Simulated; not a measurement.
The input:

```
crystal:
  lattice:
    - [3.225, 0.0, 0.0]
    - [0.0, 3.225, 0.0]
    - [0.0, 0.0, 3.225]
  atoms:
    - { symbol: Hf, position: [0.0, 0.0, 0.0] }
    - { symbol: Ru, position: [0.5, 0.5, 0.5] }
kpoints:
  mp_grid: { grid: [11, 11, 11] }
  band_path:
    path:
      - [0.0, 0.0, 0.0]
      - [0.0, 0.5, 0.0]
      - [0.5, 0.5, 0.0]
      - [0.0, 0.0, 0.0]
      - [0.5, 0.5, 0.5]
      - [0.0, 0.5, 0.0]
      - [0.5, 0.5, 0.5]
      - [0.5, 0.5, 0.0]
    npoints: 8
scf:
  occupations: { method: fermi_dirac, width: 0.08 }
hamiltonian:
  xc: pbe
  pseudopotentials: { kind: all_electron, datasets: crystal }
output:
  forces: true
  stress: true
  eigenvalues: true
  efg: { contact_densities: true }
```

What does the calculation give for the electronic structure? The path is Γ–X–M–Γ–R–X–R–M.

A metal: 3 bands cross the Fermi level along this path. Bands cross the Fermi level on Γ–X, X–M, M–Γ, R–X, X–R and R–M, and not on Γ–R. At Γ the nearest levels lie 1.60 eV below and 2.17 eV above the Fermi level.

Spin-orbit coupling is left out, which matters for Hf.

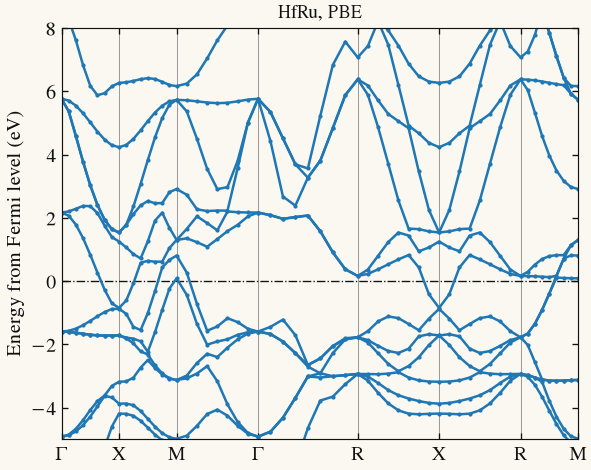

Band structure. Energies are counted from the Fermi level. The path runs straight from each named point to the next.

The run behind this (2 atoms in its input) took 28 s of wall time on one thread (processor not recorded). The program was a development build.
